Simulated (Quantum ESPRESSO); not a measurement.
# Neighbours in NiS, shell by shell

NiS (space group P6₃/mmc, No. 194), with a = 3.381 Å and c = 5.015 Å. The picture shows the structure after relaxing cell and atoms with LDA in Quantum ESPRESSO.

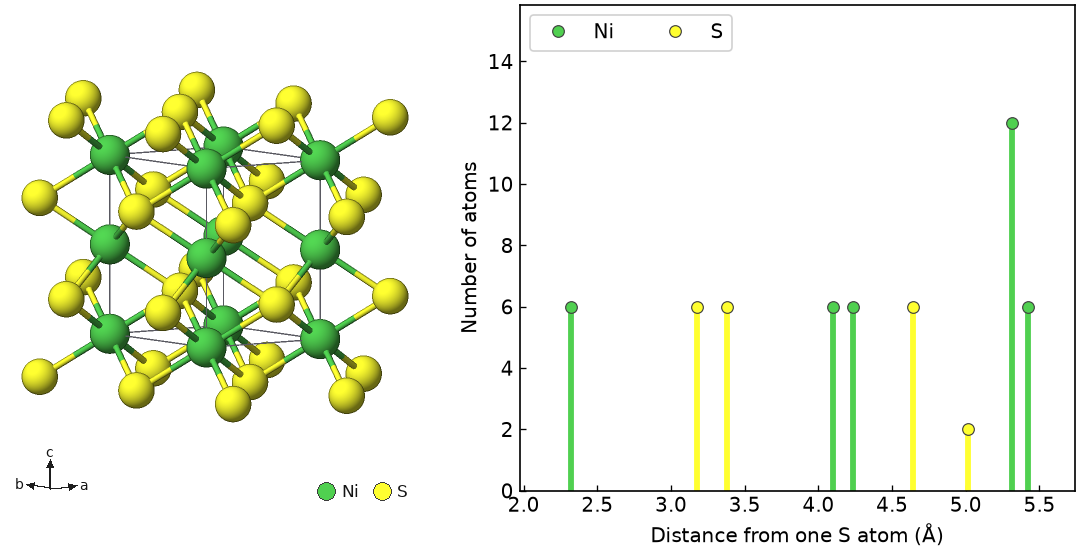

Counting outward from one S, the atoms come in shells: 6 Ni at 2.32 Å, 6 S at 3.18 Å, 6 S at 3.38 Å and 6 Ni at 4.10 Å. These are the distances at which a pair distribution function of the crystal peaks. The nearest other S atoms lie 3.18 Å away, 1.37 times as far as the first shell.

| distance (Å) | element | atoms |
| --- | --- | --- |
| 2.320 | Ni | 6 |
| 3.178 | S | 6 |
| 3.381 | S | 6 |
| 4.100 | Ni | 6 |
| 4.238 | Ni | 6 |
| 4.640 | S | 6 |
| 5.015 | S | 2 |
| 5.315 | Ni | 12 |
| 5.421 | Ni | 6 |

Run time: 6.1 min on 8 MPI ranks of Arm Neoverse V2, shared host (Quantum ESPRESSO's pw.x, cell relaxation, LDA, spin-polarised, NiS, 4 atoms, k-mesh 12×12×6, cutoff 612.3 eV).

[This study's Quantum ESPRESSO runs used version 7.5.]
